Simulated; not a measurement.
# Run report: La₂Fe₂Se₂O₃, single-point calculation (part 1 of 2)

- system: La₂Fe₂Se₂O₃ (I4/mmm, 9 atoms in the cell)
- method: DFT PBE, scalar-relativistic, plane waves, PAW, spin-polarised

The structure derives from a Materials Project entry. Figures and captions count atoms from 1; the log counts them from 0 in places.

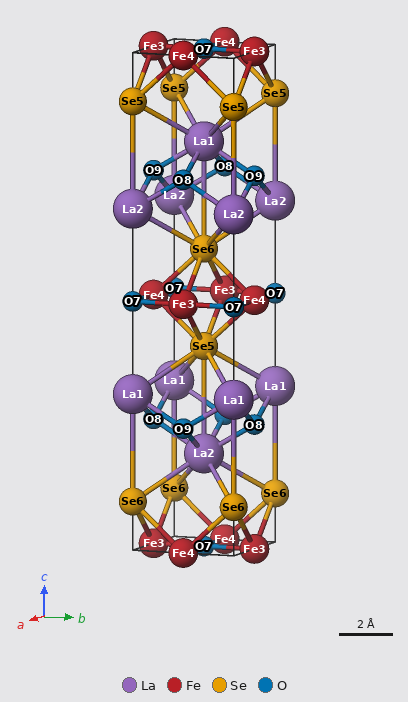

Figure 1. The input geometry (ball-and-stick view of the cell 2 times as large as that of the calculation, set on its symmetry axes, seen slightly off an axis; atoms are numbered from 1 in the order of the input). An atom can appear more than once, as a periodic image.

Results in brief:

| quantity | value |
| --- | --- |
| outcome | converged |
| space group (tolerance 0.01 Å) | I4/mmm (139) |
| electrons treated | 104 |
| free energy | −34111.7639 eV |
| Fermi energy | 11.159 eV |
| gap on the k-point mesh | none (metallic) |
| net moment of the cell | 8.00 μB |
| integrated absolute moment | 8.07 μB |
| pressure | −3.41 GPa |
| largest force (length of the vector) | 0.402 eV/Å |
| hardware | 8 threads of Arm Neoverse V1, 24 GiB of memory available, shared host |
| wall time | 22 s (CPU time 2.9 min) |
| peak memory | 1.3 GiB |

Remarks:

The electronic state found may not be the lowest one. The program warns: near-symmetries of the structure were not used.

Input:
```yaml
crystal:
  lattice:
    - [-2.06767115, 2.0676862, 9.52102031]
    - [2.06767115, -2.0676862, 9.52102031]
    - [2.06767115, 2.0676862, -9.52102031]
  atoms:
    - { symbol: La, position: [0.3136675, 0.3136675, 0.0] }
    - { symbol: La, position: [0.6863325, 0.6863325, 0.0] }
    - { symbol: Fe, position: [0.0, 0.5, 0.5], spin: 4.0 }
    - { symbol: Fe, position: [0.5, 0.0, 0.5], spin: 4.0 }
    - { symbol: Se, position: [0.902149, 0.902149, 0.0] }
    - { symbol: Se, position: [0.097851, 0.097851, 0.0] }
    - { symbol: O, position: [0.5, 0.5, 0.0] }
    - { symbol: O, position: [0.250001, 0.750001, 0.5] }
    - { symbol: O, position: [0.749999, 0.249999, 0.5] }
basis:
  ecutwfc: 420
kpoints:
  mp_grid: { grid: [6, 6, 6] }
hamiltonian:
  xc: pbe
scf:
  occupations: { method: gaussian, width: 0.1 }
  lower_state_search: "off"
output:
  forces: true
  stress: true
  eigenvalues: true
  populations: true
magnetization:
  spin_polarized: true
```

Launch command:
```bash
dft run input.yaml --threads 8 --pin off --max-ram 14336MiB --backend cpu --events-out ev --progress --plain --runs-dir out
```

Output:
```
Warning: 8 symmetry operations that the atoms keep within the bar at which the run's group was sought (crystal.symmetry.tolerance 1.0e-5, or twice it) were not taken beside the 8 unitary ones that the detection took (of a slab, those that keep its plane). If the more symmetric cell is meant, write the vectors of crystal.lattice to more decimals, or, with the positions in fractional coordinates, give it by lengths and angles (which lays the cell in the standard orientation, to which the deck's other Cartesian keys then refer), with the lengths that are meant to be equal typed equal, the angles likewise, and each angle that the symmetry fixes typed at its exact value (of a frozen-density pass: in the run whose state it reads). The detection then takes those 8 too, where the atoms keep them as a group. The lattice (crystal.lattice as typed, or as saved on a frozen-density pass laid at its state's geometry) misses each of them by more than the tolerance, the farthest off changing a squared length by the fraction 1.5e-5. The run does not impose them: its cell is that one, or, where this deck is also told that its lattice was moved onto its group, that cell laid onto the operations that were taken. If the cell is strained on purpose, what lies past the tolerance is rightly left out.
basis.fft_grid_basis auto: the FFT boxes are laid along the combinations [[1, 0, 1], [0, 1, 1], [0, 0, 1]] of the cell's own vectors, 4.135, 4.135 and 9.960 Å long. The dense box has 30×30×72 points. Along the cell's own vectors, as sized, it would have 72×72×72, 5.76 times as many. Of the 8 symmetry operations that the crystal satisfies within crystal.symmetry.tolerance (time reversal apart; of a slab, those that keep its plane) the dense box along the cell's own vectors carries 8, and the one as laid loses 6 of those. basis.fft_grid_basis: typed keeps the cell's own vectors: state it where this run's energies or levels are differenced outside the engine with another run's, or held beside a run that keeps those vectors.
La: projections on atomic orbitals take those of the free atom [Kr 4d10] 4f0 5s2 5p6 5d1 6s2, of charge +0.00 (hamiltonian.pseudopotentials.projection_atoms); the dataset's partial waves leave at most 1.9e-5 of an orbital's norm unspanned inside its sphere
Engine: dft, aarch64-unknown-linux-gnu
Pseudopotentials: kind: paw
Pseudopotential: La, paw, valence charge 11, recommended cutoff 420 eV (normal), La.paw
Pseudopotential: Fe, paw, valence charge 16, recommended cutoff 420 eV (normal), Fe.paw
Pseudopotential: Se, paw, valence charge 16, recommended cutoff 420 eV (normal), Se.paw
Pseudopotential: O, paw, valence charge 6, recommended cutoff 420 eV (normal), O.paw
Functional definition: PBE
  parameter kappa = 0.804
  parameter beta = 0.06672455060314922
  exchange = pbe_x(kappa = kappa, mu = beta*pi^2/3)
  correlation = pbe_c(beta = beta)
Crystal: 9 atoms, lattice volume = 162.821 Å³
Basis set: ecut = 420 eV, 3195 PW (Γ), FFT grids on a1+a3, a2+a3, a3, exchange–correlation on 60×60×144 points (8 copies of the dense FFT grid, shifted against one another)
Bands: 68, of which v1, the nominal top of the filled ones, is band 52 counted from 1 (51 counted from 0)
Symmetry: 8 space group operations
k-points: 46 of 216
Non-local potential: La, projectors of the file, l = 0: 3, l = 1: 2, l = 2: 2, l = 3: 3
Non-local potential: Fe, projectors of the file, l = 0: 3, l = 1: 2, l = 2: 3, l = 3: 1
Non-local potential: Se, projectors of the file, l = 0: 2, l = 1: 2, l = 2: 3, l = 3: 1
Non-local potential: O, projectors of the file, l = 0: 2, l = 1: 2, l = 2: 1
PAW form: soft (Blöchl's): semilocal exchange-correlation on the pseudo side does not see the compensation charge
PAW one-centre angular grid: La, 590 points (default); XC on 64 Gauss nodes
PAW one-centre angular grid: Fe, 590 points (default); XC on 64 Gauss nodes
PAW one-centre angular grid: Se, 590 points (default); XC on 64 Gauss nodes
PAW one-centre angular grid: O, 110 points (default); XC on 64 Gauss nodes
Initial density: superposition of atomic densities (chi_scale 0.1, normalization cell, long waves kept (reshape's long-wave potential 0.25 eV rms))
Starting moments: Σ|m| = 8 μB on 2 of 9 sites
Initial wavefunctions: pseudopotential atomic-orbital guess
Functional: x = pbe(κ = 0.804, μ = 0.2195149727645171), c = pbe(β = 0.06672455060314922)
SCF iter   1: F=—  HF=-34114.661938 eV  |F-HF|=—  |Δ(HF+E_count)|=         —  Δρ=1.26e-1 (↑4.66e-2 ↓1.26e-1)  dr2=4.05e1  dr2_m=4.76e0  M=5.297 μB ∫|m|=5.372 μB  β_m=0.30  ethr=3.10e-3  ⟨swp⟩=5.8  Hψ=20242  notcnv=0
preconditioner: auto → Kerker (q_TF=auto, 2.532 Å⁻¹)  [metal: Δε(μ)=0.007 eV  Ē_g=8.843 eV  σ=0.100 eV  W_gap=0.04  n_scr=50 (ndim 8)  ℏωp=23.3 eV  f_vac=0.000  D(μ)=10.68/eV (n_scr^D=122)]
spin=Collinear: Kerker preconditioning applied to the charge; magnetization (m = ρ↑ − ρ↓) channel mixes plain (no charge-response kernel on spin).
SCF iter   2: F=—  HF=-34112.536543 eV  |F-HF|=—  |Δ(HF+E_count)|=    2.13e0  Δρ=3.76e-2 (↑3.56e-2 ↓3.76e-2)  dr2=8.44e0  dr2_m=1.26e-1  M=8.032 μB ∫|m|=8.165 μB  β_m=0.30  ethr=3.10e-3  ⟨swp⟩=3.7  Hψ=16644  notcnv=0  defer=353
SCF iter   3: F=—  HF=-34111.777494 eV  |F-HF|=—  |Δ(HF+E_count)|=   7.59e-1  Δρ=1.78e-2 (↑1.76e-2 ↓1.78e-2)  dr2=1.61e0  dr2_m=1.15e-1  M=8.000 μB ∫|m|=8.050 μB  β_m=0.30  ethr=3.10e-3  ⟨swp⟩=3.2  Hψ=10613  notcnv=0  defer=438
Mixer restart at iter 3: flushing history
spin-set hold released at iteration 3 (the charge has settled, or the pull on large starting moments outlasts its swing): the magnetisation degrees of freedom join the quasi-Newton model from the next iteration; the mixer history was flushed
SCF iter   4: F=—  HF=-34111.757254 eV  |F-HF|=—  |Δ(HF+E_count)|=   2.02e-2  Δρ=1.36e-2 (↑1.10e-2 ↓1.36e-2)  dr2=8.01e-1  dr2_m=8.52e-2  M=8.000 μB ∫|m|=8.055 μB  β_m=0.52  ethr=1.55e-3  ⟨swp⟩=2.2  Hψ=8004  notcnv=0  defer=597
SCF iter   5: F=—  HF=-34111.808458 eV  |F-HF|=—  |Δ(HF+E_count)|=   5.12e-2  Δρ=7.26e-3 (↑7.26e-3 ↓7.10e-3)  dr2=4.74e-1  dr2_m=9.70e-3  M=8.000 μB ∫|m|=8.075 μB  β_m=0.53  ethr=7.71e-4  ⟨swp⟩=3.2  Hψ=8360  notcnv=0  defer=772
SCF iter   6: F=—  HF=-34111.774938 eV  |F-HF|=—  |Δ(HF+E_count)|=   3.35e-2  Δρ=3.52e-3 (↑1.67e-3 ↓3.52e-3)  dr2=9.80e-2  dr2_m=3.67e-3  M=8.000 μB ∫|m|=8.090 μB  β_m=0.76  ethr=4.56e-4  ⟨swp⟩=2.8  Hψ=9204  notcnv=0  defer=837
SCF iter   7: F=—  HF=-34111.803578 eV  |F-HF|=—  |Δ(HF+E_count)|=   2.86e-2  Δρ=2.05e-2 (↑2.25e-3 ↓2.05e-2)  dr2=9.09e-1  dr2_m=1.32e-1  M=8.000 μB ∫|m|=8.090 μB  β_m=0.48  ethr=9.42e-5  ⟨swp⟩=2.2  Hψ=11071  notcnv=0  defer=855  recentre
SCF iter   8: F=—  HF=-34111.770000 eV  |F-HF|=—  |Δ(HF+E_count)|=   3.36e-2  Δρ=3.22e-3 (↑8.60e-4 ↓3.22e-3)  dr2=5.22e-2  dr2_m=3.13e-3  M=8.000 μB ∫|m|=8.090 μB  β_m=0.52  ethr=9.42e-5  ⟨swp⟩=2.2  Hψ=7411  notcnv=0  defer=855
SCF iter   9: F=—  HF=-34111.765963 eV  |F-HF|=—  |Δ(HF+E_count)|=   4.04e-3  Δρ=9.76e-4 (↑5.16e-4 ↓9.76e-4)  dr2=1.13e-2  dr2_m=2.69e-4  M=8.000 μB ∫|m|=8.090 μB  β_m=0.68  ethr=5.02e-5  ⟨swp⟩=1.7  Hψ=6222  notcnv=0  defer=856
SCF iter  10: F=—  HF=-34111.764117 eV  |F-HF|=—  |Δ(HF+E_count)|=   1.85e-3  Δρ=4.53e-4 (↑3.15e-4 ↓4.53e-4)  dr2=2.91e-3  dr2_m=4.72e-5  M=8.000 μB ∫|m|=8.089 μB  β_m=0.75  ethr=1.09e-5  ⟨swp⟩=2.1  Hψ=7620  notcnv=0  defer=871
SCF iter  11: F=—  HF=-34111.763921 eV  |F-HF|=—  |Δ(HF+E_count)|=   1.96e-4  Δρ=3.11e-4 (↑2.52e-4 ↓3.11e-4)  dr2=1.05e-3  dr2_m=5.64e-6  M=8.000 μB ∫|m|=8.088 μB  β_m=0.87  ethr=2.80e-6  ⟨swp⟩=2.0  Hψ=6836  notcnv=0  defer=872
SCF iter  12: F=—  HF=-34111.763891 eV  |F-HF|=—  |Δ(HF+E_count)|=   3.05e-5  Δρ=2.25e-4 (↑1.78e-4 ↓2.25e-4)  dr2=2.37e-4  dr2_m=9.25e-6  M=8.000 μB ∫|m|=8.088 μB  β_m=0.76  ethr=1.01e-6  ⟨swp⟩=2.0  Hψ=8583  notcnv=0  defer=873
SCF iter  13: F=—  HF=-34111.763867 eV  |F-HF|=—  |Δ(HF+E_count)|=   2.34e-5  Δρ=1.35e-4 (↑6.30e-5 ↓1.35e-4)  dr2=4.97e-5  dr2_m=3.09e-6  M=8.000 μB ∫|m|=8.088 μB  β_m=0.88  ethr=2.28e-7  ⟨swp⟩=2.0  Hψ=8735  notcnv=0  defer=873
SCF iter  14: F=—  HF=-34111.763892 eV  |F-HF|=—  |Δ(HF+E_count)|=   2.51e-5  Δρ=8.16e-5 (↑6.52e-5 ↓8.16e-5)  dr2=3.76e-5  dr2_m=5.95e-7  M=8.000 μB ∫|m|=8.088 μB  β_m=0.77  ethr=4.78e-8  ⟨swp⟩=2.0  Hψ=10418  notcnv=0  defer=877
SCF iter  15: F=—  HF=-34111.763889 eV  |F-HF|=—  |Δ(HF+E_count)|=   2.90e-6  Δρ=2.83e-5 (↑2.46e-5 ↓2.83e-5)  dr2=3.63e-6  dr2_m=1.40e-7  M=8.000 μB ∫|m|=8.088 μB  β_m=0.71  ethr=3.62e-8  ⟨swp⟩=2.0  Hψ=7756  notcnv=0  defer=877
SCF iter  16: F=—  HF=-34111.763889 eV  |F-HF|=—  |Δ(HF+E_count)|=   2.79e-8  Δρ=3.16e-5 (↑7.51e-6 ↓3.16e-5)  dr2=2.46e-6  dr2_m=3.00e-7  M=8.000 μB ∫|m|=8.088 μB  β_m=0.65  ethr=3.49e-9  ⟨swp⟩=2.0  Hψ=9447  notcnv=0  defer=877
SCF iter  17: F=—  HF=-34111.763890 eV  |F-HF|=—  |Δ(HF+E_count)|=   4.95e-7  Δρ=7.21e-5 (↑1.16e-5 ↓7.21e-5)  dr2=1.11e-5  dr2_m=1.63e-6  M=8.000 μB ∫|m|=8.088 μB  β_m=0.42  ethr=2.36e-9  ⟨swp⟩=2.0  Hψ=7933  notcnv=0  defer=877  recentre
SCF iter  18: F=—  HF=-34111.763889 eV  |F-HF|=—  |Δ(HF+E_count)|=   4.71e-7  Δρ=1.18e-5 (↑3.74e-6 ↓1.18e-5)  dr2=3.69e-7  dr2_m=3.99e-8  M=8.000 μB ∫|m|=8.088 μB  β_m=0.61  ethr=2.36e-9  ⟨swp⟩=2.0  Hψ=6367  notcnv=0  defer=877
SCF iter  19: F=-34111.763890 eV  HF=-34111.763890 eV  |F-HF|=3.08e-9  |Δ(HF+E_count)|=   5.68e-8  Δρ=2.24e-6 (↑9.71e-7 ↓2.24e-6)  dr2=1.58e-8  dr2_m=1.34e-9  M=8.000 μB ∫|m|=8.088 μB  ethr=9.62e-11  ⟨swp⟩=11.5  Hψ=32796  notcnv=0
SCF 1 converged in 19 iterations: F = -34111.763890 eV  dr2 = 1.58e-8
  greatest PAW one-centre occupation: 1.004 electrons in one spin orbital (limit 2), on the Fe atom at site 2 (counted from 0), in its partial waves of l = 1
```

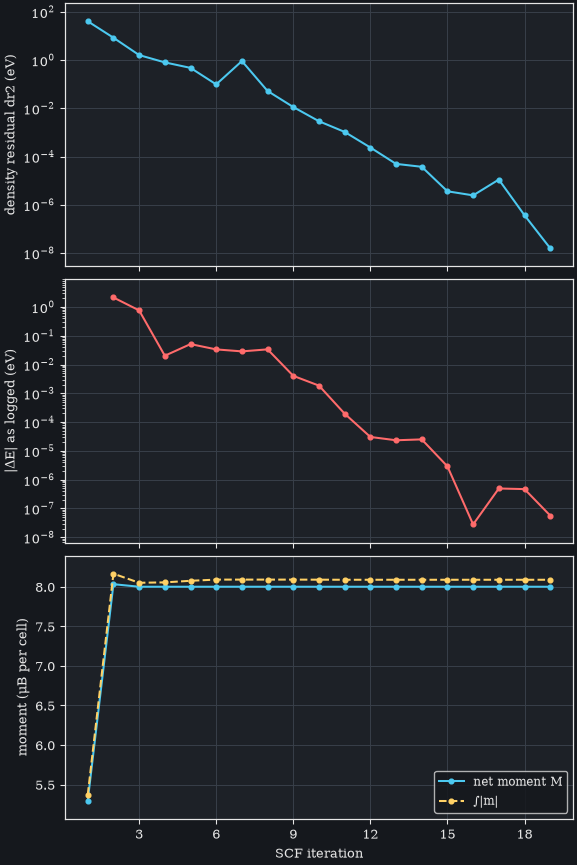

Figure 2. Convergence of the self-consistent field: density residual dr2, size of the energy change and magnetic moment against the SCF iteration. The residual falls unevenly and jumps up by a factor of two or more 2 times on the way down. The net moment goes from 5.3 to 8.0 μB per cell.
